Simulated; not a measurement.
# Charge state 0 of H_i (antibonding, by C) in SiC (F-43m)

Wanted: the geometry of H_i (antibonding, by C) at charge 0 in SiC (F-43m), and the states that it brings. We take a cell of 54 host atoms with 1 H put in.

Main program and level: unnamed code; plane-wave PAW DFT, r2SCAN; relaxation and single points of a defect supercell.

## (1) Starting point

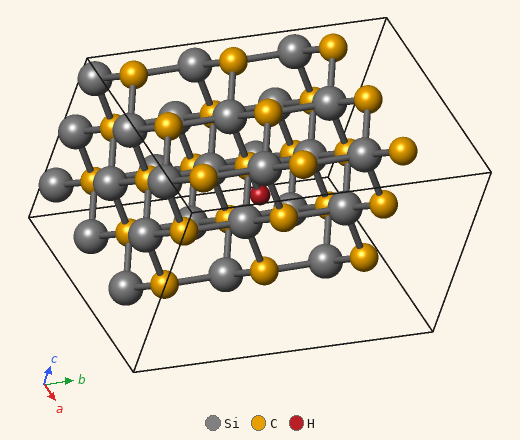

The cell as given, slightly off an axis (silicon grey, carbon orange, hydrogen red).

The cell holds 55 atoms: 27 Si, 27 C and 1 H. Its edges and angles: a = 9.242 Å, b = 9.242 Å, c = 9.242 Å, α = 60.0°, β = 60.0°, γ = 60.0°. It derives from SiC (space group F-43m). Nearest the centre at fractional (0.465, 0.465, 0.271): H55 at 0.00 Å, C28 at 1.10 Å, Si33 at 1.84 Å, Si45 at 1.84 Å, Si27 at 1.84 Å, C44 at 2.27 Å, C32 at 2.27 Å, C26 at 2.27 Å.

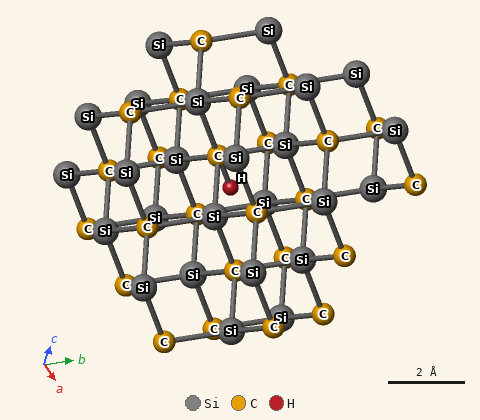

The atoms within 5 Å of the centre.

As a file:

```xyz
55
Lattice="0.0000 6.5349 6.5349 6.5349 0.0000 6.5349 6.5349 6.5349 0.0000" Properties=species:S:1:pos:R:3 pbc="T T T"
Si    0.0000    0.0000    0.0000
C     1.0891    1.0891    1.0891
Si    2.1783    2.1783    0.0000
C     3.2674    3.2674    1.0891
Si    4.3566    4.3566    0.0000
C     5.4457    5.4457    1.0891
Si    2.1783    0.0000    2.1783
C     3.2674    1.0891    3.2674
Si    4.3566    2.1783    2.1783
C     5.4457    3.2674    3.2674
Si    6.5349    4.3566    2.1783
C     7.6240    5.4457    3.2674
Si    4.3566    0.0000    4.3566
C     5.4457    1.0891    5.4457
Si    6.5349    2.1783    4.3566
C     7.6240    3.2674    5.4457
Si    8.7132    4.3566    4.3566
C     9.8023    5.4457    5.4457
Si    0.0000    2.1783    2.1783
C     1.0891    3.2674    3.2674
Si    2.1783    4.3566    2.1783
C     3.2674    5.4457    3.2674
Si    4.3566    6.5349    2.1783
C     5.4457    7.6240    3.2674
Si    2.1783    2.1783    4.3566
C     3.2674    3.2674    5.4457
Si    4.3566    4.3566    4.3566
C     5.4457    5.4457    5.4457
Si    6.5349    6.5349    4.3566
C     7.6240    7.6240    5.4457
Si    4.3566    2.1783    6.5349
C     5.4457    3.2674    7.6240
Si    6.5349    4.3566    6.5349
C     7.6240    5.4457    7.6240
Si    8.7132    6.5349    6.5349
C     9.8023    7.6240    7.6240
Si    0.0000    4.3566    4.3566
C     1.0891    5.4457    5.4457
Si    2.1783    6.5349    4.3566
C     3.2674    7.6240    5.4457
Si    4.3566    8.7132    4.3566
C     5.4457    9.8023    5.4457
Si    2.1783    4.3566    6.5349
C     3.2674    5.4457    7.6240
Si    4.3566    6.5349    6.5349
C     5.4457    7.6240    7.6240
Si    6.5349    8.7132    6.5349
C     7.6240    9.8023    7.6240
Si    4.3566    4.3566    8.7132
C     5.4457    5.4457    9.8023
Si    6.5349    6.5349    8.7132
C     7.6240    7.6240    9.8023
Si    8.7132    8.7132    8.7132
C     9.8023    9.8023    9.8023
H     4.8107    4.8107    6.0808
```

Known beforehand: the electronic dielectric constant, 7.06, and the static one, 10.43, computed on the host (DFPT, PBEsol, on the r2SCAN cell), and a cell off the functional's own equilibrium shifts the ionic part.

The cell's shortest repeat is 9.2 Å.

The run is spin-polarised, with the moment locked to 1 μB.

## (2) Relaxation, r2SCAN

Random displacements of about 0.05 Å break the site symmetry at the start, so that the relaxation can reach a distorted minimum if there is one. Forces are taken on a 2×2×2 shifted mesh. The electron count is odd, so at least one spin is unpaired; this run locks the moment at 1 μB.

The input, q0_M1.relax/input.yaml:

```yaml
crystal:
  lattice:
    - [0.0, 2.17829624, 2.17829624]
    - [2.17829624, 0.0, 2.17829624]
    - [2.17829624, 2.17829624, 0.0]
  atoms:
    - { symbol: Si, position: [0.0, 0.0, 0.0] }
    - { symbol: C, position: [0.25, 0.25, 0.25] }
  supercell: [3, 3, 3]
  defects:
    - { interstitial: { symbol: H, position: [0.465256, 0.465256, 0.2709] } }
basis:
  ecutwfc: 500
  xc_grid: 2
hamiltonian:
  xc: r2scan
  pseudopotentials: { kind: paw, paw: { folder: soft_1 } }
kpoints:
  mp_grid: { grid: [2, 2, 2], shift: [0.5, 0.5, 0.5] }
magnetization:
  spin_polarized: true
  initial_magnetization: 1
  spin_locking: { lock_magnetization: hard }
scf:
  occupations: { method: fixed }
  max_iter: 60
output:
  forces: true
  charged_corrections: { epsilon: 7.06, static_epsilon: 10.43 }
relax:
  f_tol: 0.02
  max_steps: 80
  random_displacement: { amplitude: 0.05, seed: 9821 }
checkpoint:
  write: "../q0_M1.relax.run"
  compress: false
  write_wavefunctions: true
  write_every: 100000
```

Launch:

```sh
$ dft run input.yaml --threads 4 --pin off --max-ram 7536MiB --backend cpu --events-out ev --progress --plain --runs-dir out
```

Numbers of over 12 decimals in the logs are rounded to 6 here.

The log of the run:

```text
[... repeated set-up lines and file paths are left out, and long positions are rounded to six places ...]
Warning: This run holds its total moment fixed (magnetization.spin_locking.lock_magnetization: hard) and mixes its density by anderson or broyden (scf.mixing.algorithm, typed or taken by auto). [...]
Engine: dft, aarch64-unknown-linux-gnu
Pseudopotentials: kind: paw
Pseudopotential: Si, paw, valence charge 4, recommended cutoff 500 eV (meta_gga), soft_1/Si.paw
Pseudopotential: C, paw, valence charge 4, recommended cutoff 500 eV (meta_gga), soft_1/C.paw
Pseudopotential: H, paw, valence charge 1, recommended cutoff 500 eV (meta_gga), soft_1/H.paw
Functional definition: r2SCAN
  parameter k0 = 0.174
  parameter k1 = 0.065
  parameter a1 = 4.9479
  exchange = r2scan_x(k0 = k0, k1 = k1, a1 = a1)
  correlation = r2scan_c
Crystal: 55 atoms, lattice volume = 558.142 Å³
Basis set: ecut = 500 eV, 14163 PW (Γ), exchange–correlation on 144×144×144 points (8 copies of the dense FFT grid, shifted against one another)
Bands: 164, of which v1, the nominal top of the filled ones, is band 109 counted from 1 (108 counted from 0)
Symmetry: 1 space group operations
k-points: 4 of 8 (time reversal used)
Non-local potential: Si, projectors of the file, l = 0: 2, l = 1: 2, l = 2: 1
Non-local potential: C, projectors of the file, l = 0: 2, l = 1: 2, l = 2: 1
Non-local potential: H, projectors of the file, l = 0: 2, l = 1: 1
PAW form: soft (Blöchl's): semilocal exchange-correlation on the pseudo side does not see the compensation charge
PAW frozen core: Si, regenerated for the run's functional (the file was generated under x = pbe(κ = 0.804, μ = 0.219515), c = pbe(β = 0.066725))
PAW frozen core: C, regenerated for the run's functional (the file was generated under x = pbe(κ = 0.804, μ = 0.219515), c = pbe(β = 0.066725))
PAW one-centre angular grid: Si, 302 points (default); XC on 160 Gauss nodes
PAW one-centre angular grid: C, 302 points (default); XC on 219 of its mesh's 2255 points in the sphere
PAW one-centre angular grid: H, 302 points (default); XC on 160 Gauss nodes
Initial density: superposition of atomic densities (chi_scale 0.1, normalization cell)
Starting moments: Σ|m| = 1 μB on 55 of 55 sites
Initial wavefunctions: pseudopotential atomic-orbital guess
Functional: x = r2scan, c = r2scan; τ floored in thin density (d = 2e-4 eV/Å³)
SCF iter   1: F=—  HF=-24113.337620 eV  |F-HF|=—  |Δ(HF+E_count)|=         —  Δρ=7.29e-2 (↑7.16e-2 ↓7.29e-2)  dr2=1.45e2  dr2_τ=3.80e0  dr2_m=4.40e-3  M=1.000 μB ∫|m|=1.000 μB  β_m=1.20  ethr=3.10e-3  ⟨swp⟩=5.0  Hψ=4580  notcnv=0  defer=414
preconditioner: auto → Resta (q_TF=auto, 2.331 Å⁻¹)  ε∞=3.8  [insulator: Δε(μ)=0.032 eV  Ē_g=13.765 eV  n_scr=112 (ndim 8)  ℏωp=23.2 eV  f_vac=0.000  ε∞_Penn≈3.8]
spin=Collinear: Resta preconditioning applied to the charge; magnetization (m = ρ↑ − ρ↓) channel mixes plain (no charge-response kernel on spin).
SCF iter   2: F=—  HF=-24084.688681 eV  |F-HF|=—  |Δ(HF+E_count)|=    2.86e1  Δρ=4.21e-2 (↑4.20e-2 ↓4.21e-2)  dr2=4.75e1  dr2_τ=1.97e-1  dr2_m=1.04e-4  M=1.000 μB ∫|m|=1.017 μB  β_m=1.20  ethr=3.10e-3  ⟨swp⟩=3.0  Hψ=2336  notcnv=0  defer=409  κ⁻¹=1.0e0(r=1)
SCF iter   3: F=—  HF=-24075.571314 eV  |F-HF|=—  |Δ(HF+E_count)|=    9.12e0  Δρ=1.58e-2 (↑1.58e-2 ↓1.58e-2)  dr2=3.87e0  dr2_τ=1.79e-2  dr2_m=5.61e-5  M=1.000 μB ∫|m|=1.049 μB  β_m=1.20  ethr=3.10e-3  ⟨swp⟩=3.0  Hψ=2088  notcnv=0  defer=421  κ⁻¹=6.1e-2(r=2)
SCF iter   4: F=—  HF=-24075.940624 eV  |F-HF|=—  |Δ(HF+E_count)|=   3.69e-1  Δρ=1.05e-2 (↑1.05e-2 ↓1.05e-2)  dr2=1.38e0  dr2_τ=7.57e-3  dr2_m=2.00e-5  M=1.000 μB ∫|m|=1.045 μB  β_m=1.20  ethr=1.78e-3  ⟨swp⟩=2.8  Hψ=2045  notcnv=0  defer=423  κ⁻¹=3.3e-3(r=3)
SCF iter   5: F=—  HF=-24076.179079 eV  |F-HF|=—  |Δ(HF+E_count)|=   2.38e-1  Δρ=1.19e-3 (↑1.19e-3 ↓1.18e-3)  dr2=2.26e-2  dr2_τ=3.92e-4  dr2_m=6.88e-5  M=1.000 μB ∫|m|=1.034 μB  β_m=1.20  ethr=6.37e-4  ⟨swp⟩=3.0  Hψ=1810  notcnv=0  defer=424  κ⁻¹=5.1e-5(r=4)
SCF iter   6: F=—  HF=-24076.179453 eV  |F-HF|=—  |Δ(HF+E_count)|=   3.74e-4  Δρ=6.68e-4 (↑6.55e-4 ↓6.68e-4)  dr2=7.48e-3  dr2_τ=4.61e-5  dr2_m=1.29e-5  M=1.000 μB ∫|m|=1.036 μB  β_m=1.20  ethr=1.04e-5  ⟨swp⟩=2.2  Hψ=1808  notcnv=0  defer=428  κ⁻¹=3.7e-5(r=5)
SCF iter   7: F=—  HF=-24076.180551 eV  |F-HF|=—  |Δ(HF+E_count)|=   1.10e-3  Δρ=2.70e-4 (↑2.65e-4 ↓2.70e-4)  dr2=1.13e-3  dr2_τ=7.05e-6  dr2_m=4.80e-6  M=1.000 μB ∫|m|=1.036 μB  β_m=1.20  ethr=3.45e-6  ⟨swp⟩=2.6  Hψ=2202  notcnv=0  defer=428  κ⁻¹=3.3e-6(r=6)
SCF iter   8: F=—  HF=-24076.180735 eV  |F-HF|=—  |Δ(HF+E_count)|=   1.85e-4  Δρ=1.66e-4 (↑1.58e-4 ↓1.66e-4)  dr2=4.20e-4  dr2_τ=2.18e-6  dr2_m=2.21e-6  M=1.000 μB ∫|m|=1.036 μB  β_m=1.20  ethr=5.19e-7  ⟨swp⟩=2.5  Hψ=1778  notcnv=0  defer=428  κ⁻¹=2.2e-6(r=7)
SCF iter   9: F=—  HF=-24076.180902 eV  |F-HF|=—  |Δ(HF+E_count)|=   1.66e-4  Δρ=3.17e-5 (↑2.76e-5 ↓3.17e-5)  dr2=1.71e-5  dr2_τ=7.80e-8  dr2_m=3.58e-7  M=1.000 μB ∫|m|=1.036 μB  β_m=1.20  ethr=1.93e-7  ⟨swp⟩=2.0  Hψ=1749  notcnv=0  defer=428  κ⁻¹=1.4e-7(r=8)
SCF iter  10: F=—  HF=-24076.180904 eV  |F-HF|=—  |Δ(HF+E_count)|=   2.54e-6  Δρ=1.80e-5 (↑1.72e-5 ↓1.80e-5)  dr2=5.04e-6  dr2_τ=2.99e-8  dr2_m=5.55e-8  M=1.000 μB ∫|m|=1.036 μB  β_m=1.20  ethr=4.61e-9  ⟨swp⟩=4.0  Hψ=3732  notcnv=0  κ⁻¹=1.0e-7(r=8)
SCF iter  11: F=-24076.180903 eV  HF=-24076.180903 eV  |F-HF|=2.96e-8  |Δ(HF+E_count)|=   1.60e-6  Δρ=8.33e-6 (↑8.22e-6 ↓8.33e-6)  dr2=1.11e-6  dr2_τ=6.19e-9  dr2_m=1.20e-8  M=1.000 μB ∫|m|=1.036 μB  ethr=2.32e-9  ⟨swp⟩=4.0  Hψ=3414  notcnv=0
SCF 1 converged in 11 iterations: F = -24076.180903 eV  dr2 = 1.11e-6
  greatest PAW one-centre occupation: 0.681 electrons in one spin orbital (limit 2), on the C atom at site 27 (counted from 0), in its partial waves of l = 0
relax step   1: F+E_penalty+E_count = -24076.18090266 eV  Δ(F+E_penalty+E_count) = +0.000e0 eV  max|allowed force component| = 4.211e0 eV/Å  Δτ_max = 0.0000 Å  (11 SCF iters, dr2 threshold 1.00e-5 eV, accepted)
[... the SCF cycles and remarks between the steps are left out from here to the last step ...]
relax step   2: F+E_penalty+E_count = -24078.22381902 eV  Δ(F+E_penalty+E_count) = -2.043e0 eV  max|allowed force component| = 1.679e0 eV/Å  Δτ_max = 0.1102 Å  (8 SCF iters, dr2 threshold 1.00e-4 eV, accepted)
relax step   3: F+E_penalty+E_count = -24078.72687724 eV  Δ(F+E_penalty+E_count) = -5.031e-1 eV  max|allowed force component| = 6.441e-1 eV/Å  Δτ_max = 0.2000 Å  (7 SCF iters, dr2 threshold 1.00e-4 eV, accepted)
relax step   4: F+E_penalty+E_count = -24078.75530461 eV  Δ(F+E_penalty+E_count) = -2.843e-2 eV  max|allowed force component| = 1.876e-1 eV/Å  Δτ_max = 0.0668 Å  (6 SCF iters, dr2 threshold 6.10e-5 eV, accepted)
relax step   5: F+E_penalty+E_count = -24078.76224353 eV  Δ(F+E_penalty+E_count) = -6.939e-3 eV  max|allowed force component| = 1.274e-1 eV/Å  Δτ_max = 0.0216 Å  (6 SCF iters, dr2 threshold 2.98e-6 eV, accepted)
relax step   6: F+E_penalty+E_count = -24078.76558184 eV  Δ(F+E_penalty+E_count) = -3.338e-3 eV  max|allowed force component| = 8.769e-2 eV/Å  Δτ_max = 0.0402 Å  (6 SCF iters, dr2 threshold 1.38e-6 eV, accepted)
relax step   7: F+E_penalty+E_count = -24078.76820724 eV  Δ(F+E_penalty+E_count) = -2.625e-3 eV  max|allowed force component| = 8.794e-2 eV/Å  Δτ_max = 0.1054 Å  (7 SCF iters, dr2 threshold 3.55e-6 eV, accepted)
relax step   8: F+E_penalty+E_count = -24078.76900755 eV  Δ(F+E_penalty+E_count) = -8.003e-4 eV  max|allowed force component| = 1.270e-2 eV/Å  Δτ_max = 0.0154 Å  (6 SCF iters, dr2 threshold 3.67e-6 eV, accepted)
iter 1 solved again at ethr=8.48e-11 eV; its pass at ethr=3.10e-3 eV (dr2=1.84e-7 eV) is discarded
SCF iter   1: F=—  HF=-24078.769008 eV  |F-HF|=—  |Δ(HF+E_count)|=         —  Δρ=3.17e-6 (↑3.17e-6 ↓3.14e-6)  dr2=1.84e-7  dr2_τ=9.55e-10  dr2_m=1.61e-9  M=1.000 μB ∫|m|=1.038 μB  β_m=1.20  ethr=8.48e-11  ⟨swp⟩=1.0  Hψ=3088  notcnv=0  defer=428
SCF iter   2: F=-24078.769008 eV  HF=-24078.769008 eV  |F-HF|=1.79e-8  |Δ(HF+E_count)|=   2.10e-8  Δρ=2.29e-6 (↑2.29e-6 ↓2.28e-6)  dr2=9.55e-8  dr2_τ=4.73e-10  dr2_m=7.35e-11  M=1.000 μB ∫|m|=1.038 μB  ethr=4.61e-11  ⟨swp⟩=2.6  Hψ=3234  notcnv=0
SCF 9 converged in 2 iterations: F = -24078.769008 eV  dr2 = 9.55e-8
relax step   9: F+E_penalty+E_count = -24078.76900758 eV  Δ(F+E_penalty+E_count) = -2.740e-8 eV  max|allowed force component| = 1.266e-2 eV/Å  Δτ_max = 0.0000 Å  (2 SCF iters, accepted)
NSCF: frozen V_eff on 4 k-points
the band table was solved once a step of the walk had ended and its energy, with any forces and stress, was formed, with the checks that follow a solve (7624 applications of the Hamiltonian). They found nothing against the state; [...]
iter 1 solved again at ethr=4.39e-11 eV; its pass at ethr=3.10e-3 eV (dr2=9.53e-8 eV) is discarded
SCF iter   1: F=—  HF=-24078.769008 eV  |F-HF|=—  |Δ(HF+E_count)|=         —  Δρ=2.29e-6 (↑2.29e-6 ↓2.28e-6)  dr2=9.52e-8  dr2_τ=4.73e-10  dr2_m=7.56e-11  M=1.000 μB ∫|m|=1.038 μB  β_m=1.20  ethr=4.39e-11  ⟨swp⟩=1.0  Hψ=3656  notcnv=0
SCF iter   2: F=-24078.769008 eV  HF=-24078.769008 eV  |F-HF|=1.52e-8  |Δ(HF+E_count)|=   1.31e-8  Δρ=1.72e-6 (↑1.72e-6 ↓1.72e-6)  dr2=5.28e-8  dr2_τ=2.54e-10  dr2_m=7.43e-12  M=1.000 μB ∫|m|=1.038 μB  ethr=4.39e-11  ⟨swp⟩=3.0  Hψ=2859  notcnv=0
SCF 10 converged in 2 iterations: F = -24078.769008 eV  dr2 = 5.28e-8
NSCF: frozen V_eff on 4 k-points
the band table was solved once a step of the walk had ended and its energy, with any forces and stress, was formed, with the checks that follow a solve (4896 applications of the Hamiltonian). They found nothing against the state; [...]
SCF converged after 2 iterations
Stability not checked: this state was not tested for a lower state beside it, because the mixer in use, unlike msr1, does not test its closes by its own steps (another_mixer; see scf.mixing.algorithm and scf.lower_state_search)
Magnetization: 1.0000 μB (109.0000 up, 108.0000 down)
Absolute magnetization: 1.0430 μB (∫|ρ↑−ρ↓|, with the PAW one-centre terms)
Spin contamination: 0.0009 ħ² per cell (⟨S²⟩ above its minimum at these occupations)
Per-site moments (μB) at R_I (Å): [(0.00365847, 0.777352), (-0.000400859, 0.776472), (0.00535564, 0.774888), [... 52 left out ...]
Free energy (F): -24078.769008 eV
Harris-Foulkes:  -24078.769008 eV  (|F-HF|=1.52e-8)
Internal energy: -24078.769008 eV  (E = F + TS)
E sigma→0 (E₀):  -24078.769008 eV
Fermi energy:    11.736839 (↑ 11.941441, ↓ 9.294336) eV
--- Per-component energies (eV) ---
  E_band       = 691.311284
  E_kinetic    = 3631.137361
  E_local      = -2567.390840  (includes V_loc(G=0)·N_el)
  E_nonlocal   = 1188.116667
  E_hartree    = 870.622120
  E_xc         = -2749.536922
  E_vxc        = -3196.544757  (∫ρ·V_xc dr)
  E_paw        = -16738.627732  (= ΣΔE_a)
  E_vpaw       = -254.265534  (= ΣTr[D̂ρ^β])
  E_aug_tail   = 0.000309  (compensation charges beyond the density's cutoff)
  E_vtau       = 149.013932  (kinetic-family band-sum trace: ∫τ·v_τ [+ j·A + Jᵃ·Aᵃ] dr)
  E_ewald      = -7710.357381
  E_core_change = -2.732589  (= ΣΔE_core)
  E_smearing   = -0.000000  (= −TS)
  E_closure    = -0.000000  (closes the sum)
  Σ components = -24078.769008   (vs F -24078.769008, Δ=0.00e0)
--- Forces (eV/Å), atoms counted from 1 ---
  atom   1  Si     0.00095030     0.00093449    -0.00133233
  atom   2  C     -0.00162441    -0.00144986     0.00087049
  [... 23 atoms left out ...]
  atom  26  C      0.00117448     0.00138989     0.00192811
  atom  27  Si     0.00321397     0.00232985     0.00025352
  atom  28  C     -0.00299621    -0.00170451     0.01271381
  [... 2 atoms left out ...]
  atom  31  Si    -0.00193423    -0.00290878    -0.00085675
  atom  32  C     -0.00135133     0.00505567    -0.00213343
  atom  33  Si     0.00123629     0.00017264    -0.00126917
  [... 10 atoms left out ...]
  atom  44  C      0.00413655    -0.00150565    -0.00164027
  atom  45  Si     0.00079839    -0.00021695    -0.00032095
  [... 3 atoms left out ...]
  atom  49  Si    -0.00105650    -0.00085973     0.00225324
  [... 5 atoms left out ...]
  atom  55  H      0.00345655     0.00379777    -0.00876201
  max |Σ_I F_I| component: 4.43e-3 eV/Å
--- Band table (eV; the first three rows and the last of 8) ---
  k-point 0 ↑: bands = ["-6.9141", "-5.9328", "-5.3506", "-4.9309", [... 156 left out ...] "18.3304", "18.3468", "18.3558", "18.6073"]
  k-point 1 ↑: bands = ["-6.6811", "-6.0782", "-5.7125", "-5.4014", [... 156 left out ...] "17.9762", "17.9838", "18.1642", "18.3107"]
  [... further k-points left out ...]
--- Relaxed structure (9 steps of the walk, 9 accepted, 0 SCFs on fresh bases) ---
  F+E_penalty+E_count = -24078.76900758 eV   max|allowed force component| = 1.266e-2 eV/Å
  atoms:
    - { symbol: Si, position: [-0.000745, -0.000499, 9.217356367754873e-5] }
    - { symbol: C, position: [0.082923, 0.083178, 0.082862] }
    [... 23 atoms left out ...]
    - { symbol: C, position: [0.416311, 0.416557, 0.082808] }
    - { symbol: Si, position: [0.329671, 0.329915, 0.331617] }
    - { symbol: C, position: [0.416189, 0.416456, 0.411194] }
    [... 2 atoms left out ...]
    - { symbol: Si, position: [0.331243, 0.666993, 0.000221] }
    - { symbol: C, position: [0.414076, 0.750895, 0.084628] }
    - { symbol: Si, position: [0.319556, 0.683693, 0.333899] }
    [... 10 atoms left out ...]
    - { symbol: C, position: [0.750638, 0.414326, 0.084637] }
    - { symbol: Si, position: [0.683448, 0.319799, 0.333907] }
    [... 3 atoms left out ...]
    - { symbol: Si, position: [0.665904, 0.666156, 0.001330] }
    [... 5 atoms left out ...]
    - { symbol: H, position: [0.492635, 0.492869, 0.278175] }
```

Run time: 6 min. Hardware: 4 threads of Arm Neoverse V2, shared host; peak memory 3.2 GiB.

Relaxation path:

| step | energy less that of the first step (eV) | largest force component (eV/Å) |
| --- | --- | --- |
| 1 | 0.0000 | 4.2110 |
| 2 | -2.0429 | 1.6793 |
| 3 | -2.5460 | 0.6441 |
| 4 | -2.5744 | 0.1876 |
| 5 | -2.5813 | 0.1274 |
| 6 | -2.5847 | 0.0877 |
| 7 | -2.5873 | 0.0879 |
| 8 | -2.5881 | 0.0127 |
| 9 | -2.5881 | 0.0127 |

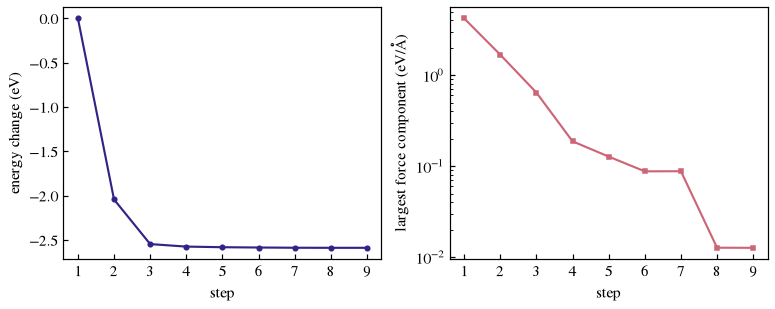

Energy and largest force along the relaxation.

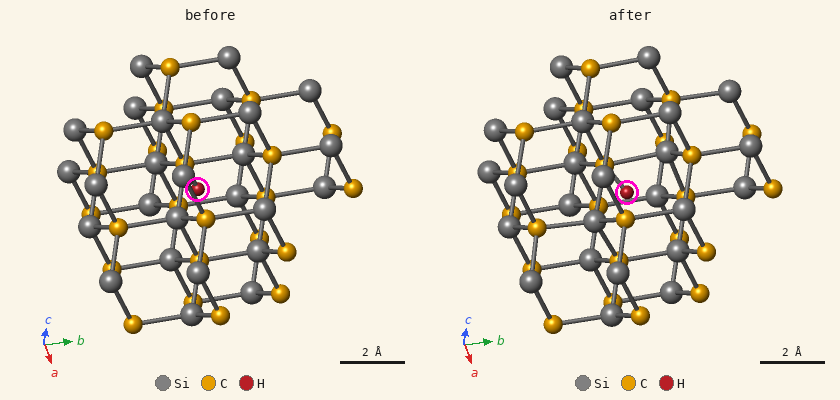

Before and after: the atoms that start within 5 Å of the centre. H55, which moves most, is ringed if it is among them.

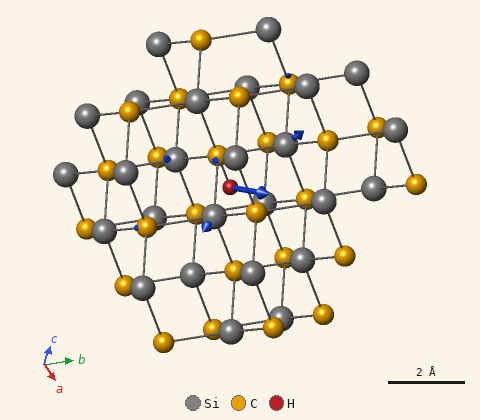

Displacements in the relaxation from the typed sites near the centre, exaggerated, the mean shift taken out; the longest in the cell stands for 0.48 Å.

The atoms that moved most (Å, from the sites as typed, ahead of the random displacement, the mean shift of all atoms taken out):

| atom | dx | dy | dz | length |
| --- | --- | --- | --- | --- |
| H55 | 0.226 | 0.226 | 0.361 | 0.482 |
| Si45 | -0.087 | 0.113 | 0.022 | 0.144 |
| Si33 | 0.113 | -0.087 | 0.022 | 0.144 |
| Si27 | -0.036 | -0.036 | -0.045 | 0.067 |
| C28 | -0.039 | -0.039 | -0.003 | 0.055 |
| C16 | 0.020 | -0.027 | -0.033 | 0.047 |
| C40 | -0.027 | 0.020 | -0.033 | 0.047 |
| Si39 | -0.020 | -0.008 | -0.019 | 0.029 |

The largest force component ends at 0.0127 eV/Å, within the tolerance of 0.02 eV/Å. The energy fell by 2.59 eV, counted from the randomly displaced start.

Neighbours of H55 at the end:

| atom | distance (Å) |
| --- | --- |
| C28 | 1.128 |
| Si45 | 1.788 |
| Si33 | 1.788 |
| C44 | 2.171 |
| C32 | 2.171 |
| Si27 | 2.358 |
| Si49 | 2.459 |
| C26 | 2.702 |

(Continued in part 2 of 2.)

[Logs are printed without paths, hosts, clocks, repeated set-up lines and the standing remarks that a program may print on its own settings, such as how far it seeks lower states.]

[Hosts, paths, dates, database ids (printed as entryN), source tags and the programs' standing remarks are cut or masked in the printed files.]

[A defect's name tells the site on which it was built; relaxed atoms can leave that site.]

[For some hosts the program warned that the k-mesh of the response run may be too coarse for force constants and the static dielectric constant; such warnings are not shown here.]
